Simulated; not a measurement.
# C₂H₆ClGa: single-point calculation

C₂H₆ClGa, SMILES [CH3][GaH][CH2]Cl, computed with RKS BLYP/def2-mTZVP.

The geometry comes from this level: PBE0-D4/def2-TZVP.

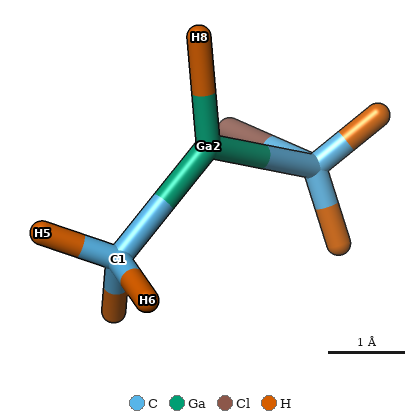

**Figure 1.** The structure as given in the input (stick view, seen at a tilt; atoms are numbered from 1 in the order of the input). Sticks mark near contacts. Bond lengths as drawn: C–Cl 1.82 Å, C–Ga 1.96 to 1.99 Å, C–H 1.09 Å and Ga–H 1.57 Å.

Input file
```yaml
crystal:
  periodic: [false, false, false]
  atoms:
    - {symbol: C, position_ang: [-0.981689, 1.395323, -0.036382]}
    - {symbol: Ga, position_ang: [0.653901, 0.341570, -0.291334]}
    - {symbol: C, position_ang: [0.715649, -1.485792, 0.482719]}
    - {symbol: Cl, position_ang: [-0.028838, -2.216547, -1.008491]}
    - {symbol: H, position_ang: [-1.188265, 2.036979, -0.894012]}
    - {symbol: H, position_ang: [-0.868280, 2.039867, 0.840796]}
    - {symbol: H, position_ang: [-1.840559, 0.744529, 0.136634]}
    - {symbol: H, position_ang: [1.887342, 0.780203, -1.154631]}
    - {symbol: H, position_ang: [1.681921, -1.965067, 0.616737]}
    - {symbol: H, position_ang: [0.051917, -1.722164, 1.310965]}
basis:
  gaussian: {orbitals: def2-mTZVP}
hamiltonian: {xc: {name: BLYP}}
accuracy: high
scf: {lower_state_search: off}
```

Launch command:
```bash
dft run in.yaml --threads 4 --pin off --events-out ev --progress --plain --max-ram 10444MiB
```

What the program printed
```
Functional definition: BLYP
  name "BLYP"
  cite "Becke, Phys. Rev. A 38, 3098 (1988) doi:10.1103/PhysRevA.38.3098"
  cite "Lee, Yang & Parr, Phys. Rev. B 37, 785 (1988) doi:10.1103/PhysRevB.37.785"
  parameter beta = 0.0042
  parameter a = 0.04918
  parameter b = 0.132
  parameter c = 0.2533
  parameter d = 0.349
  exchange = b88_x(beta = beta)
  correlation = lyp_c(a = a, b = b, c = c, d = d)
these checks for a lower state are left out or cut short: stability, starts, cluster_reference, orbital_swaps, neighbouring_geometries, increment
2335 factors; integrals over basis functions are off by at most 4.7e-9 eV
mean field evaluation 1: about -67054.8675 eV, gradient 9.6e1 eV
mean field evaluation 2: about -67018.0520 eV, gradient 1.4e2 eV
mean field evaluation 4: about -67073.2522 eV, gradient 8.4e0 eV
mean field evaluation 8: about -67073.4423 eV, gradient 4.1e-1 eV
mean field evaluation 16: about -67073.4427 eV, gradient 6.3e-5 eV
mean field -67073.44273974 eV, -2464.9035566731 hartree, gradient 2.3e-8 eV, S^2 0.000000; 0 other end points of the search recorded, 0 dependent functions left out
reference -67073.44280112 eV, -2464.9035589289 hartree; 33, 33 occupied and 81, 81 virtual orbitals, 2335 factors
Total energy: -67073.44280112 eV, -2464.9035589289 hartree
Checks for a lower state left out: stability, starts, cluster_reference, orbital_swaps, neighbouring_geometries, increment
```

Key numbers

| quantity | value |
| --- | --- |
| outcome | converged |
| total energy | −67073.4428 eV |
| hardware | 4 threads of Arm Neoverse V2, 23 GiB of memory available, shared host |
| wall time | 2 s (CPU time 7.5 s) |
| peak memory | 0.28 GiB |
